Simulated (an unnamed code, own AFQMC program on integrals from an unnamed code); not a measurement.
# The arsenic atom (quartet): AFQMC on the coupled-cluster ladder, aug-cc-pVTZ, part 2 of 2

unnamed code, Gaussian basis, and an in-house AFQMC program on its integrals; all values are calculated; aug-cc-pVTZ, frozen cores. Earlier steps stand in the parts before.

### Step 11. Full CI (sextet)

The input, in.yaml:

```yaml
crystal:
  periodic: [false, false, false]
  atoms:
    - {symbol: As, position_ang: [0.000000, 0.000000, 0.000000]}
basis:
  gaussian: {orbitals: aug-cc-pVTZ}
magnetization: {spin_polarized: false, initial_magnetization: 5}
correlation: {method: fci, electrons: outside_noble_gas}
```

On the command line:

```console
dft run in.yaml --threads 1 --pin off --events-out ev --progress --plain --max-ram 24576MiB --backend cuda --devices 0, --max-vram 18GiB
```

What it wrote:

```text
Functional definition: HF
  name "HF"
  cite "Fock, Z. Phys. 61, 126 (1930) doi:10.1007/BF01340294"
  parent pbe
  exchange = exact_x
  correlation = 0
543 factors; integrals over basis functions are off by at most 3.1e-8 eV
mean field evaluation 1: about -60783.1296 eV, gradient 1.6e1 eV
mean field evaluation 2: about -60783.3242 eV, gradient 1.6e1 eV
mean field evaluation 4: about -60785.9432 eV, gradient 7.8e-1 eV
mean field evaluation 8: about -60785.9549 eV, gradient 1.3e-2 eV
mean field evaluation 16: about -60785.8547 eV, gradient 1.2e0 eV
mean field evaluation 32: about -60785.9410 eV, gradient 3.0e-1 eV
mean field -60785.95490950 eV, -2233.8426407242 hartree, gradient 5.1e-6 eV, S^2 8.750000; 4 other end points of the search recorded, 0 dependent functions left out
14 core orbitals not correlated: weight in the atoms' cores, before any rotation towards them, 1.000 or more for the frozen orbitals, at most 0.000 for the correlated occupied ones
reference -60785.95490950 eV, -2233.8426407242 hartree; 5, 0 occupied and 40, 45 virtual orbitals, 543 factors
state -60786.93340762 eV, -2233.8785998666 hartree
Total energy: -60786.93340762 eV, -2233.8785998666 hartree
```

It took 37 s on 1 × NVIDIA H100 80GB HBM3 with 1 thread of AMD EPYC 7R13 (Zen 3), shared host; peak host memory 1.6 GiB.

From the report: 153,524 determinants, symmetry Au.

### Step 12. CCSDT(Q) on UHF

The input, in.yaml:

```yaml
crystal:
  periodic: [false, false, false]
  atoms:
    - {symbol: As, position_ang: [0.000000, 0.000000, 0.000000]}
basis:
  gaussian: {orbitals: aug-cc-pVTZ}
magnetization: {spin_polarized: true, initial_magnetization: 3}
correlation: {method: ccsdt_q, electrons: outside_noble_gas}
```

Launched as before.

What it wrote (excerpt; [...] marks lines left out):

```text
Functional definition: HF
  name "HF"
  cite "Fock, Z. Phys. 61, 126 (1930) doi:10.1007/BF01340294"
  parent pbe
[...]
543 factors; integrals over basis functions are off by at most 3.1e-8 eV
[...]
mean field -60796.69179930 eV, -2234.2372141466 hartree, gradient 2.8e-6 eV, S^2 3.751045; 0 other end points of the search recorded, 0 dependent functions left out
14 core orbitals not correlated: weight in the atoms' cores, before any rotation towards them, 1.000 or more for the frozen orbitals, at most 0.000 for the correlated occupied ones
reference -60796.69179930 eV, -2234.2372141466 hartree; 4, 1 occupied and 41, 44 virtual orbitals, 543 factors
second order -1.97048401 eV of doubles, -0.00000000 eV of singles
cycle   1  -2.27679753 eV  change   -3.1e-1 eV  update   4.6e-2
[...]
cycle  11  -2.45648501 eV  change   -2.0e-7 eV  update   1.3e-7
perturbative correction -0.00224503 eV, -0.0000825033 hartree
Total energy: -60799.15052934 eV, -2234.3275708089 hartree
```

It took 4.9 s on 1 × NVIDIA H100 80GB HBM3 with 1 thread of AMD EPYC 7R13 (Zen 3), shared host; peak host memory 1.6 GiB.

From the report: ⟨S²⟩ of the determinant 3.751 (pure quartet: 3.75); correlation -2.4587 eV; T1 0.003; largest double amplitude 0.04.

### Step 13. Phaseless AFQMC, CISD trial on UHF

It reads the integrals that the CCSD(T) run on this determinant wrote.

On the command line:

```console
afqmc ham --method phaseless --trial cisd --walkers 4000 --populations 20 --least-time 60 --time-step 0.005 --steps-per-block 50 --equilibration-blocks 28 --max-blocks 4000 --target-error 8e-05 --factor-cut 1e-05 --start spin_pure --seed 1908 --release-times 0.24,0.5,1,1.5 --release-step 0.02 --release-every 3 --taylor-order 6
```

What it wrote:

```text
orbitals 45  electrons 4 1  factors 298 of 371
reference energy -2234.23721416 Eh
CCSD correlation -0.08661670 Eh in 7 cycles, weight of the determinant in the CISD state 0.9457
energy of the start -2234.323834 Eh
 block  time / (1/Eh)  mean weight  energy / Eh
     1     0.250  0.9999  -2234.323986
     2     0.500  1.0001  -2234.324582
     3     0.750  1.0000  -2234.325212
     4     1.000  1.0000  -2234.325722
     5     1.250  0.9999  -2234.326142
     6     1.500  1.0000  -2234.326442
     7     1.750  0.9999  -2234.326641
     8     2.000  1.0000  -2234.326819
     9     2.250  1.0000  -2234.326935
    10     2.500  1.0000  -2234.327163
    11     2.750  1.0001  -2234.327288
    12     3.000  1.0001  -2234.327219
    13     3.250  0.9999  -2234.327288
    14     3.500  1.0001  -2234.327180
    15     3.750  1.0002  -2234.327118
    16     4.000  1.0001  -2234.327054
    17     4.250  1.0001  -2234.327168
    18     4.500  1.0000  -2234.327374
    19     4.750  1.0001  -2234.327476
    20     5.000  1.0000  -2234.327645
    21     5.250  0.9999  -2234.327547
    22     5.500  1.0000  -2234.327550
    23     5.750  1.0000  -2234.327596
    24     6.000  0.9999  -2234.327555
    25     6.250  0.9999  -2234.327578
    26     6.500  1.0000  -2234.327680
    27     6.750  1.0001  -2234.327815
    28     7.000  1.0000  -2234.327815
    29     7.250  0.9999  -2234.327798
    30     7.500  1.0001  -2234.327822
    31     7.750  1.0000  -2234.327702
    32     8.000  1.0000  -2234.327723
    33     8.250  1.0001  -2234.327485
    34     8.500  1.0001  -2234.327426
    35     8.750  1.0001  -2234.327602
    36     9.000  0.9999  -2234.327674
    37     9.250  1.0001  -2234.327500
    38     9.500  0.9998  -2234.327632
    39     9.750  1.0001  -2234.327510
    40    10.000  1.0000  -2234.327413
    41    10.250  0.9999  -2234.327331
    42    10.500  1.0001  -2234.327523
    43    10.750  1.0000  -2234.327480
    44    11.000  1.0001  -2234.327384
    45    11.250  1.0000  -2234.327340
    46    11.500  0.9999  -2234.327395
    47    11.750  0.9999  -2234.327526
    48    12.000  1.0001  -2234.327634
    49    12.250  1.0001  -2234.327654
    50    12.500  0.9999  -2234.327623
    51    12.750  1.0003  -2234.327398
    52    13.000  0.9998  -2234.327382
    53    13.250  1.0001  -2234.327442
    54    13.500  1.0001  -2234.327476
    55    13.750  1.0001  -2234.327506
    56    14.000  0.9998  -2234.327441
    57    14.250  0.9999  -2234.327468
    58    14.500  1.0000  -2234.327711
    59    14.750  0.9998  -2234.327719
    60    15.000  1.0001  -2234.327483
    61    15.250  1.0002  -2234.327738
    62    15.500  0.9999  -2234.327640
    63    15.750  1.0001  -2234.327744
    64    16.000  1.0002  -2234.327773
    65    16.250  0.9999  -2234.327776
    66    16.500  1.0000  -2234.327603
    67    16.750  1.0002  -2234.327347
    68    17.000  1.0001  -2234.327488
    69    17.250  1.0000  -2234.327527
    70    17.500  1.0000  -2234.327435
    71    17.750  0.9998  -2234.327453
    72    18.000  1.0001  -2234.327239
    73    18.250  0.9999  -2234.327244
    74    18.500  1.0000  -2234.327526
    75    18.750  1.0000  -2234.327566
    76    19.000  1.0001  -2234.327783
    77    19.250  1.0001  -2234.327696
    78    19.500  1.0000  -2234.327605
error from the spread of 20 populations
released: time / (1/Eh)  energy / Eh  error  mean overlap
  0.24  -2234.327566  0.000044  0.9992
  0.50  -2234.327546  0.000033  0.9995
  1.00  -2234.327570  0.000028  0.9985
  1.50  -2234.327611  0.000032  0.9956
energy -2234.327548 +/- 0.000042 Eh
```

Hardware: 1 × NVIDIA H100 80GB HBM3 with 2 threads of AMD EPYC 7R13 (Zen 3), shared host.

Energy -60799.1499 ± 0.0011 eV. Caveats: constraint bias not in the error.

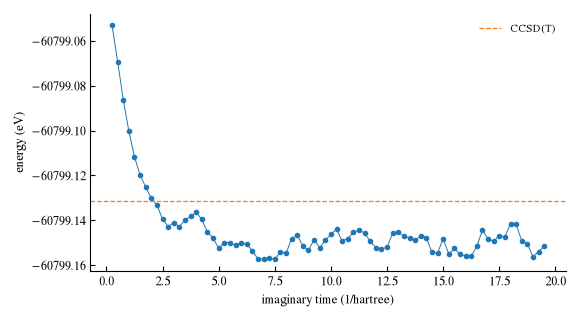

Block energies along the walk.

### Step 14. Phaseless AFQMC, single-determinant trial on UHF

It reads the integrals that the CCSD(T) run on this determinant wrote.

On the command line:

```console
afqmc ham --method phaseless --trial hf --walkers 4000 --populations 20 --least-time 40 --time-step 0.005 --steps-per-block 20 --equilibration-blocks 112 --max-blocks 4000 --target-error 0.00042 --factor-cut 1e-05 --start spin_pure --seed 5539 --taylor-order 6
```

What it wrote:

```text
orbitals 45  electrons 4 1  factors 298 of 371
reference energy -2234.23721416 Eh
CCSD correlation -0.08661670 Eh in 7 cycles, weight of the determinant in the CISD state 0.9457
energy of the start -2234.237216 Eh
 block  time / (1/Eh)  mean weight  energy / Eh
     1     0.100  1.0002  -2234.252055
     2     0.200  1.0004  -2234.263603
     3     0.300  1.0004  -2234.273025
     4     0.400  1.0005  -2234.280393
     5     0.500  1.0005  -2234.286615
     6     0.600  1.0005  -2234.292206
     7     0.700  1.0004  -2234.296827
     8     0.800  1.0003  -2234.300473
     9     0.900  1.0003  -2234.303457
    10     1.000  1.0003  -2234.306264
    11     1.100  1.0000  -2234.308768
    16     1.600  1.0000  -2234.316527
    21     2.100  1.0000  -2234.321379
    26     2.600  1.0000  -2234.323400
    31     3.100  1.0001  -2234.325703
    36     3.600  1.0001  -2234.327892
    41     4.100  1.0000  -2234.326515
    46     4.600  1.0001  -2234.327452
    51     5.100  0.9999  -2234.327195
    56     5.600  1.0002  -2234.328342
    61     6.100  1.0000  -2234.329165
    66     6.600  1.0000  -2234.327318
    71     7.100  1.0000  -2234.330141
    76     7.600  1.0000  -2234.328182
    81     8.100  0.9998  -2234.326297
    86     8.600  1.0000  -2234.327333
    91     9.100  1.0000  -2234.327526
    96     9.600  0.9999  -2234.327785
   101    10.100  1.0001  -2234.326502
   106    10.600  0.9999  -2234.326357
   111    11.100  1.0003  -2234.328051
   116    11.600  1.0001  -2234.328759
   121    12.100  1.0001  -2234.328383
   126    12.600  1.0002  -2234.328480
   131    13.100  0.9999  -2234.326858
   136    13.600  1.0000  -2234.326712
   141    14.100  1.0000  -2234.328105
   146    14.600  0.9999  -2234.328314
   151    15.100  0.9998  -2234.328890
   156    15.600  1.0002  -2234.329603
   161    16.100  0.9999  -2234.328155
   166    16.600  0.9998  -2234.327408
   171    17.100  1.0002  -2234.328740
   176    17.600  1.0000  -2234.328803
   181    18.100  0.9997  -2234.327027
   186    18.600  1.0000  -2234.329518
   191    19.100  1.0001  -2234.328486
   196    19.600  1.0000  -2234.327944
   201    20.100  1.0000  -2234.325890
   206    20.600  0.9999  -2234.326210
   211    21.100  1.0000  -2234.326793
   216    21.600  1.0000  -2234.327881
   221    22.100  0.9999  -2234.327154
   226    22.600  1.0001  -2234.327846
   231    23.100  0.9998  -2234.327628
error from the spread of 20 populations
energy -2234.327775 +/- 0.000409 Eh
```

Hardware: 1 × NVIDIA H100 80GB HBM3 with 2 threads of AMD EPYC 7R13 (Zen 3), shared host.

Energy -60799.1561 ± 0.0111 eV. Caveats: constraint bias not in the error.

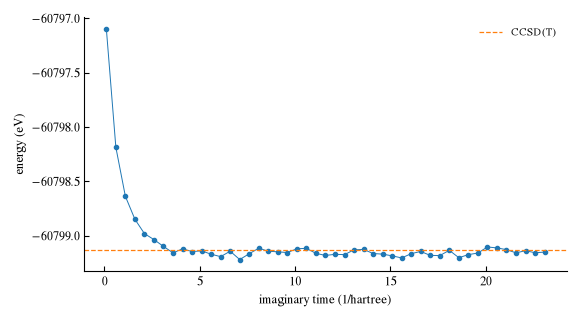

Block energies along the walk.

### Step 15. Free-projection AFQMC, CISD trial on UHF

It reads the integrals that the CCSD(T) run on this determinant wrote.

On the command line:

```console
afqmc ham --method free --trial cisd --walkers 4000 --time-step 0.03 --max-blocks 4000 --target-error 0.00017 --factor-cut 1e-05 --seed 6465 --times 0,0.3,0.6,1.2,1.8,2.4,3.6,4.8,6 --taylor-order 8
```

What it wrote:

```text
orbitals 45  electrons 4 1  factors 298 of 371
reference energy -2234.23721416 Eh
CCSD correlation -0.08661670 Eh in 7 cycles, weight of the determinant in the CISD state 0.9457
repeat  energy at the last time / Eh  error
    10  -2234.327571  0.000047
    20  -2234.327600  0.000030
    30  -2234.327590  0.000024
time / (1/Eh)  energy / Eh  error  mean overlap
  0.00  -2234.323831  0.000002  1.0574
  0.30  -2234.325800  0.000007  1.0579
  0.60  -2234.326653  0.000010  1.0570
  1.20  -2234.327255  0.000013  1.0569
  1.80  -2234.327460  0.000013  1.0569
  2.40  -2234.327548  0.000012  1.0577
  3.60  -2234.327569  0.000018  1.0608
  4.80  -2234.327548  0.000021  1.0632
  6.00  -2234.327585  0.000024  1.0652
energy -2234.327585 +/- 0.000024 Eh
```

Hardware: 1 × NVIDIA H100 80GB HBM3 with 2 threads of AMD EPYC 7R13 (Zen 3), shared host.

Energy -60799.1509 ± 0.0007 eV. Caveats: remainder of the start not in the error.

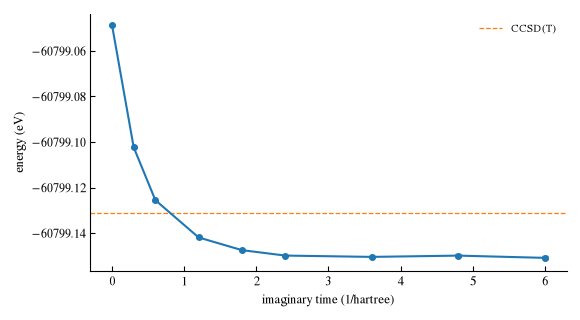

Energy against projection time, with error bars.

### Step 16. AFQMC on the ladder

The full CI on restricted orbitals is not used as the yardstick for these unrestricted rows.

On the UHF determinant, counted from CCSDT(Q) (a yardstick, not exact):

| level | energy (eV) | from CCSDT(Q) (kJ/mol) | statistical error (kJ/mol) |
| --- | --- | --- | --- |
| HF | -60796.6918 | +237.2 |  |
| MP2 | -60798.6623 | +47.1 |  |
| CCSD | -60799.0488 | +9.8 |  |
| CCSD(T) | -60799.1314 | +1.8 |  |
| CCSDT(Q) | -60799.1505 | 0.0 |  |
| Phaseless AFQMC, CISD trial, step 0.005, 4000 walkers | -60799.1499 | +0.1 | 0.1 |
| Phaseless AFQMC, single-determinant trial, step 0.005, 4000 walkers | -60799.1561 | -0.5 | 1.1 |
| Free-projection AFQMC, CISD trial, step 0.03, 4000 walkers | -60799.1509 | 0.0 | 0.1 |

The functionals' totals stand on their own zeros and serve differences with other points: PBE -60831.394 eV; r2SCAN -60840.351 eV; PBE0 -60833.270 eV; B3LYP -60841.707 eV; wB97M-V -60837.341 eV; B2PLYP -60829.511 eV.

### Step 17. Results

The summary covers parts 1 to 2.

```
                                                      quantity              value
                                  CCSD(T) on UHF from CCSDT(Q)        +1.8 kJ/mol
              Phaseless AFQMC, CISD trial on UHF from CCSDT(Q)  +0.1 ± 0.1 kJ/mol
Phaseless AFQMC, single-determinant trial on UHF from CCSDT(Q)  -0.5 ± 1.1 kJ/mol
        Free-projection AFQMC, CISD trial on UHF from CCSDT(Q)   0.0 ± 0.1 kJ/mol
```

**Reading.** On UHF the phaseless walk with the CISD trial lies +0.1 kJ/mol from CCSDT(Q), within three error bars. Free projection has no constraint; at the last time it gives 0.0 ± 0.1 kJ/mol, and from a start that isn't spin pure other spins can mix in. Error bars are statistical and leave out the constraint, the time step and what remains of the start.
